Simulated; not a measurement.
## CH6GeO2: molecular dynamics (part 1 of 2)

CH6GeO2, SMILES OC[O][GeH3], computed with RKS PBE/6-31G*.

The geometry comes from this level: PBE0-D4/def2-TZVP. Figures and captions count atoms from 1; the log counts them from 0 in places.

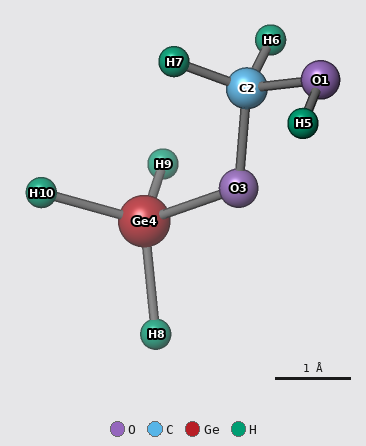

Fig. 1: The starting structure (ball-and-stick view, seen at a tilt; atoms are numbered from 1 in the order of the input). Sticks mark near contacts. Bond lengths as drawn: C–H 1.10 Å, C–O 1.38 to 1.40 Å, Ge–H 1.53 to 1.54 Å, Ge–O 1.78 Å and H–O 0.96 Å.

## Key numbers

- outcome: finished
- mean temperature over the second half: 212 K
- trajectory: 30 steps, 60 fs
- ensemble: nvt_langevin
- temperature in the input: 300 K
- time step: 2 fs
- potential energy (last step): −61724.2306 eV
- SCF solution under orbital rotations (last step): stable
- largest force (length of the vector) (last step): 1.245 eV/Å
- dipole moment (last step): 1.73 D
- hardware: 4 threads of AMD EPYC, 23 GiB of memory available, shared host
- wall time: 22 s (CPU time 77 s)
- peak memory: 0.42 GiB

So short a trajectory is not equilibrated. The logged temperature at the start can lie below the typed one, since it is counted over all degrees of freedom.

## The input
```yaml
crystal:
  periodic: [false, false, false]
  atoms:
    - {symbol: O, position_ang: [-1.648012, 1.638459, 0.245666]}
    - {symbol: C, position_ang: [-0.440048, 0.968184, 0.342906]}
    - {symbol: O, position_ang: [-0.582901, -0.335400, -0.147846]}
    - {symbol: Ge, position_ang: [0.850780, -1.394148, -0.220444]}
    - {symbol: H, position_ang: [-1.916855, 1.627572, -0.678096]}
    - {symbol: H, position_ang: [-0.183497, 0.967754, 1.409697]}
    - {symbol: H, position_ang: [0.354173, 1.493290, -0.216831]}
    - {symbol: H, position_ang: [0.331605, -2.696430, -0.831444]}
    - {symbol: H, position_ang: [1.398765, -1.597986, 1.204009]}
    - {symbol: H, position_ang: [1.919190, -0.722596, -1.104619]}
basis:
  gaussian: {orbitals: "6-31G*"}
hamiltonian: {xc: {name: PBE}}
md: {timestep: 2 fs, n_steps: 30, ensemble: nvt_langevin, temperature: 300, initial_velocities: maxwell_boltzmann, friction: 0.01, seed: 713}
```

Launch command:
```bash
dft run in.yaml --threads 4 --pin off --events-out ev --progress --plain --max-ram 10444MiB
```

## What the program printed
```
Functional definition: PBE
  name "PBE"
  cite "Perdew, Burke & Ernzerhof, Phys. Rev. Lett. 77, 3865 (1996) doi:10.1103/PhysRevLett.77.3865"
  parent pbe
  parameter kappa = 0.804
  parameter beta = 0.06672455060314922
  exchange = pbe_x(kappa = kappa, mu = beta*pi^2/3)
  correlation = pbe_c(beta = beta)
1072 factors; their error is unknown
mean field evaluation 1: about -61717.4131 eV, gradient 6.3e1 eV
mean field evaluation 2: about -61679.7998 eV, gradient 1.5e2 eV
mean field evaluation 4: about -61724.0657 eV, gradient 1.4e1 eV
mean field evaluation 8: about -61724.4034 eV, gradient 2.2e-1 eV
mean field evaluation 16: about -61724.3597 eV, gradient 3.9e-5 eV
mean field -61724.35974186 eV, -2268.3283822395 hartree, gradient 3.9e-5 eV, S^2 0.000000; 0 other end points of the search recorded, 0 dependent functions left out
the calculation of the forces begins
reference -61724.35977893 eV, -2268.3283836018 hartree; 30, 30 occupied and 62, 62 virtual orbitals, 1072 factors
md step     0: t =     0.00 fs  T =   270.0 K  F+E_penalty+E_count = -61724.35974186 eV  E_kin = 0.349002 eV  (26 SCF iters)
these checks for a lower state are left out or cut short: starts, cluster_reference, orbital_swaps, neighbouring_geometries, increment
1072 factors; their error is unknown
mean field -61724.33756122 eV, -2268.3275671162 hartree, gradient 1.4e-5 eV, S^2 0.000000; 0 other end points of the search recorded, 0 dependent functions left out
the calculation of the forces begins
reference -61724.33759807 eV, -2268.3275684705 hartree; 30, 30 occupied and 62, 62 virtual orbitals, 1072 factors
md step     1: t =     2.00 fs  T =   249.4 K  F+E_penalty+E_count = -61724.33756122 eV  E_kin = 0.322379 eV  (28 SCF iters)
[... from here on the SCF iterations and repeated set-up lines of each step are left out, up to the last step ...]
md step     2: t =     4.00 fs  T =   255.6 K  F+E_penalty+E_count = -61724.30736946 eV  E_kin = 0.330399 eV  (29 SCF iters)
md step     3: t =     6.00 fs  T =   195.1 K  F+E_penalty+E_count = -61724.25132599 eV  E_kin = 0.252230 eV  (29 SCF iters)
md step     4: t =     8.00 fs  T =   182.4 K  F+E_penalty+E_count = -61724.21506424 eV  E_kin = 0.235756 eV  (29 SCF iters)
md step     5: t =    10.00 fs  T =   202.1 K  F+E_penalty+E_count = -61724.22223623 eV  E_kin = 0.261175 eV  (28 SCF iters)
md step     6: t =    12.00 fs  T =   153.4 K  F+E_penalty+E_count = -61724.15761599 eV  E_kin = 0.198346 eV  (29 SCF iters)
md step     7: t =    14.00 fs  T =   147.2 K  F+E_penalty+E_count = -61724.11687498 eV  E_kin = 0.190268 eV  (29 SCF iters)
md step     8: t =    16.00 fs  T =   167.9 K  F+E_penalty+E_count = -61724.10718358 eV  E_kin = 0.217068 eV  (29 SCF iters)
md step     9: t =    18.00 fs  T =   144.0 K  F+E_penalty+E_count = -61724.09019435 eV  E_kin = 0.186101 eV  (29 SCF iters)
md step    10: t =    20.00 fs  T =   126.6 K  F+E_penalty+E_count = -61724.09149950 eV  E_kin = 0.163628 eV  (30 SCF iters)
md step    11: t =    22.00 fs  T =   138.4 K  F+E_penalty+E_count = -61724.13900253 eV  E_kin = 0.178932 eV  (29 SCF iters)
md step    12: t =    24.00 fs  T =   185.3 K  F+E_penalty+E_count = -61724.20782382 eV  E_kin = 0.239517 eV  (29 SCF iters)
md step    13: t =    26.00 fs  T =   195.4 K  F+E_penalty+E_count = -61724.24561150 eV  E_kin = 0.252568 eV  (29 SCF iters)
md step    14: t =    28.00 fs  T =   205.3 K  F+E_penalty+E_count = -61724.22500150 eV  E_kin = 0.265329 eV  (28 SCF iters)
md step    15: t =    30.00 fs  T =   203.2 K  F+E_penalty+E_count = -61724.22154714 eV  E_kin = 0.262701 eV  (29 SCF iters)
md step    16: t =    32.00 fs  T =   257.7 K  F+E_penalty+E_count = -61724.25191730 eV  E_kin = 0.333165 eV  (30 SCF iters)
md step    17: t =    34.00 fs  T =   241.5 K  F+E_penalty+E_count = -61724.24159399 eV  E_kin = 0.312194 eV  (30 SCF iters)
md step    18: t =    36.00 fs  T =   207.9 K  F+E_penalty+E_count = -61724.20397668 eV  E_kin = 0.268711 eV  (26 SCF iters)
md step    19: t =    38.00 fs  T =   173.3 K  F+E_penalty+E_count = -61724.15299278 eV  E_kin = 0.224050 eV  (28 SCF iters)
md step    20: t =    40.00 fs  T =   191.0 K  F+E_penalty+E_count = -61724.15147459 eV  E_kin = 0.246830 eV  (28 SCF iters)
md step    21: t =    42.00 fs  T =   215.9 K  F+E_penalty+E_count = -61724.18234779 eV  E_kin = 0.279058 eV  (28 SCF iters)
md step    22: t =    44.00 fs  T =   196.7 K  F+E_penalty+E_count = -61724.19451714 eV  E_kin = 0.254270 eV  (28 SCF iters)
md step    23: t =    46.00 fs  T =   164.8 K  F+E_penalty+E_count = -61724.19736809 eV  E_kin = 0.212989 eV  (29 SCF iters)
md step    24: t =    48.00 fs  T =   195.9 K  F+E_penalty+E_count = -61724.20855953 eV  E_kin = 0.253245 eV  (28 SCF iters)
md step    25: t =    50.00 fs  T =   219.5 K  F+E_penalty+E_count = -61724.23276496 eV  E_kin = 0.283699 eV  (29 SCF iters)
md step    26: t =    52.00 fs  T =   244.1 K  F+E_penalty+E_count = -61724.27499740 eV  E_kin = 0.315507 eV  (29 SCF iters)
md step    27: t =    54.00 fs  T =   255.1 K  F+E_penalty+E_count = -61724.27487502 eV  E_kin = 0.329740 eV  (29 SCF iters)
md step    28: t =    56.00 fs  T =   237.9 K  F+E_penalty+E_count = -61724.26728064 eV  E_kin = 0.307489 eV  (29 SCF iters)
md step    29: t =    58.00 fs  T =   213.3 K  F+E_penalty+E_count = -61724.25676441 eV  E_kin = 0.275724 eV  (30 SCF iters)
these checks for a lower state are left out or cut short: starts, cluster_reference, orbital_swaps, neighbouring_geometries, increment
1072 factors; their error is unknown
mean field -61724.23058131 eV, -2268.3236356771 hartree, gradient 1.3e-5 eV, S^2 0.000000; 0 other end points of the search recorded, 0 dependent functions left out
the calculation of the forces begins
reference -61724.23061912 eV, -2268.3236370666 hartree; 30, 30 occupied and 62, 62 virtual orbitals, 1072 factors
1072 factors; their error is unknown
mean field evaluation 256: about -61724.2755 eV, gradient 6.5e-2 eV
mean field -61724.23058131 eV, -2268.3236356771 hartree, gradient 1.3e-5 eV, S^2 0.000000; 1 other end points of the search recorded, 0 dependent functions left out
the calculation of the forces begins
reference -61724.23061912 eV, -2268.3236370666 hartree; 30, 30 occupied and 62, 62 virtual orbitals, 1072 factors
md step    30: t =    60.00 fs  T =   177.0 K  F+E_penalty+E_count = -61724.23058131 eV  E_kin = 0.228840 eV  (27 SCF iters)
```

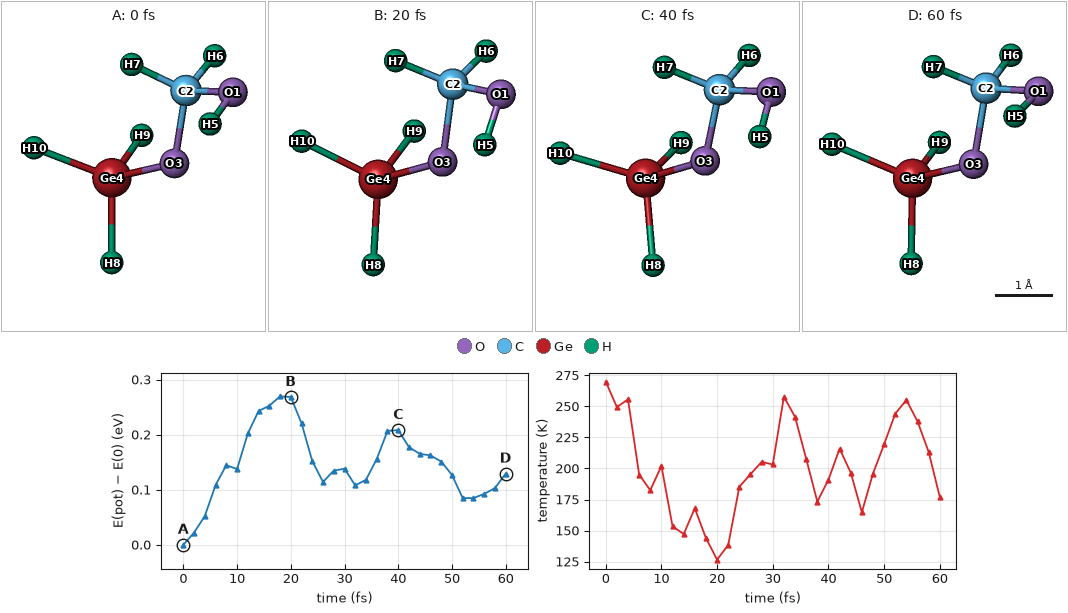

Fig. 2: Frames of the molecular dynamics (ball-and-stick, seen at a tilt) above the curves, on which the letters mark them. The trajectory kept here has 31 frames over 60 fs. The temperature starts at 270 K, ranges from 127 to 270 K and averages 212 K over the second half. The potential energy ends 0.129 eV above its first value. After an unweighted best fit of the last frame on the first, the root-mean-square displacement is 0.15 Å.

```
Total energy: -61724.23061912 eV, -2268.3236370666 hartree
Atom 0 at    -1.919585     1.547296     0.240012 Å, force    -0.560448     0.288778     0.298764 eV/Å
Atom 1 at    -0.663594     0.987018     0.408410 Å, force    -0.308452    -1.113408    -0.281448 eV/Å
Atom 2 at    -0.653602    -0.263370    -0.315856 Å, force     0.964474    -0.763046     0.193974 eV/Å
Atom 3 at     0.854261    -1.363398    -0.141650 Å, force    -0.280126     0.616237    -0.326141 eV/Å
Atom 4 at    -2.004668     1.811565    -0.700703 Å, force     0.081779    -0.106171     0.081266 eV/Å
Atom 5 at    -0.523128     0.772395     1.496754 Å, force     0.017104     0.500981    -0.346441 eV/Å
Atom 6 at     0.086768     1.641233    -0.040626 Å, force     0.761896     0.334253     0.232004 eV/Å
Atom 7 at     0.577598    -2.642391    -0.967824 Å, force    -0.131056     0.168414    -0.219627 eV/Å
Atom 8 at     1.177089    -1.870534     1.276213 Å, force    -0.231403     0.107875     0.493090 eV/Å
Atom 9 at     2.169196    -0.614732    -0.587547 Å, force    -0.313767    -0.033913    -0.125441 eV/Å
Dipole moment:     0.327646     0.091288    -0.121086 e Å
```

## Trajectory as extended XYZ (Å, eV, eV/Å), 20 of the 31 frames kept, from step=0 to step=30
```
10
Properties=species:S:1:pos:R:3:forces:R:3 step=0 time_fs=0.0 energy=-61724.35974 temperature=270.0
O    -1.6480    1.6385    0.2457   -0.3715   0.3090   0.9236
C    -0.4400    0.9682    0.3429    0.1870   0.2175   0.0044
O    -0.5829   -0.3354   -0.1478   -0.7526  -0.3655  -0.2671
Ge    0.8508   -1.3941   -0.2204    0.3432  -0.1582   0.0068
H    -1.9169    1.6276   -0.6781   -0.1416  -0.0353  -0.8388
H    -0.1835    0.9678    1.4097    0.0811   0.0577   0.3751
H     0.3542    1.4933   -0.2168    0.3677   0.1890  -0.1884
H     0.3316   -2.6964   -0.8314   -0.0920  -0.2350  -0.1093
H     1.3988   -1.5980    1.2040    0.1366  -0.0741   0.2698
H     1.9192   -0.7226   -1.1046    0.2422   0.0949  -0.1762
10
Properties=species:S:1:pos:R:3:forces:R:3 step=2 time_fs=4.0 energy=-61724.30737 temperature=255.6
O    -1.6701    1.6225    0.2416   -0.4762   0.2945  -0.3001
C    -0.4385    0.9830    0.3723    0.1417   0.3170  -0.6676
O    -0.5991   -0.3192   -0.1571    0.0316  -0.3580   0.0063
Ge    0.8574   -1.3961   -0.2250    0.3741   0.0380   0.9334
H    -1.9606    1.5135   -0.7063    0.4079   0.0386   0.7044
H    -0.1564    1.0075    1.4336   -0.2800  -0.2162   0.4397
H     0.3801    1.5484   -0.1488   -0.0819  -0.2190  -0.2652
H     0.4123   -2.7582   -0.8299   -0.0254   0.2121  -0.0454
H     1.3598   -1.6186    1.3022   -0.1474   0.0998  -0.8325
H     1.9225   -0.6170   -1.0642    0.0557  -0.2067   0.0270
10
Properties=species:S:1:pos:R:3:forces:R:3 step=3 time_fs=6.0 energy=-61724.25133 temperature=195.1
O    -1.6838    1.6169    0.2399    0.0744   0.2949   0.1586
C    -0.4349    0.9944    0.3813   -0.0155  -0.0358   0.5341
O    -0.6100   -0.3122   -0.1612    0.4035  -0.2484   0.0825
Ge    0.8599   -1.3963   -0.2268    0.2798   0.1436   0.9465
H    -1.9617    1.4532   -0.6924    0.2028   0.0447   0.2621
H    -0.1457    1.0083    1.4885   -0.6325  -0.2138  -0.8056
H     0.3905    1.5621   -0.1184   -0.1056  -0.1931  -0.3610
H     0.4490   -2.7854   -0.8343    0.0045   0.4445   0.0032
H     1.3379   -1.6159    1.3157   -0.1477   0.1015  -0.9069
H     1.9356   -0.5778   -1.0374   -0.0638  -0.3381   0.0865
10
Properties=species:S:1:pos:R:3:forces:R:3 step=5 time_fs=10.0 energy=-61724.22224 temperature=202.1
O    -1.7133    1.6063    0.2354    0.8223   0.4220   0.6439
C    -0.4360    1.0163    0.3987   -0.5459  -0.5875  -0.0268
O    -0.6253   -0.2992   -0.1626    0.8195  -0.2301   0.0169
Ge    0.8636   -1.3964   -0.2288   -0.1604   0.8259   0.3681
H    -1.9586    1.3402   -0.6680   -0.1473   0.0001  -0.3485
H    -0.1870    0.9823    1.4904   -0.3849  -0.0152  -0.2737
H     0.4112    1.5810   -0.0874   -0.4066  -0.2320  -0.2431
H     0.5194   -2.7824   -0.8423   -0.1098   0.2739  -0.1517
H     1.2734   -1.5950    1.2573    0.1560  -0.0840   0.0452
H     1.9494   -0.5250   -0.9608   -0.0430  -0.3731  -0.0302
```
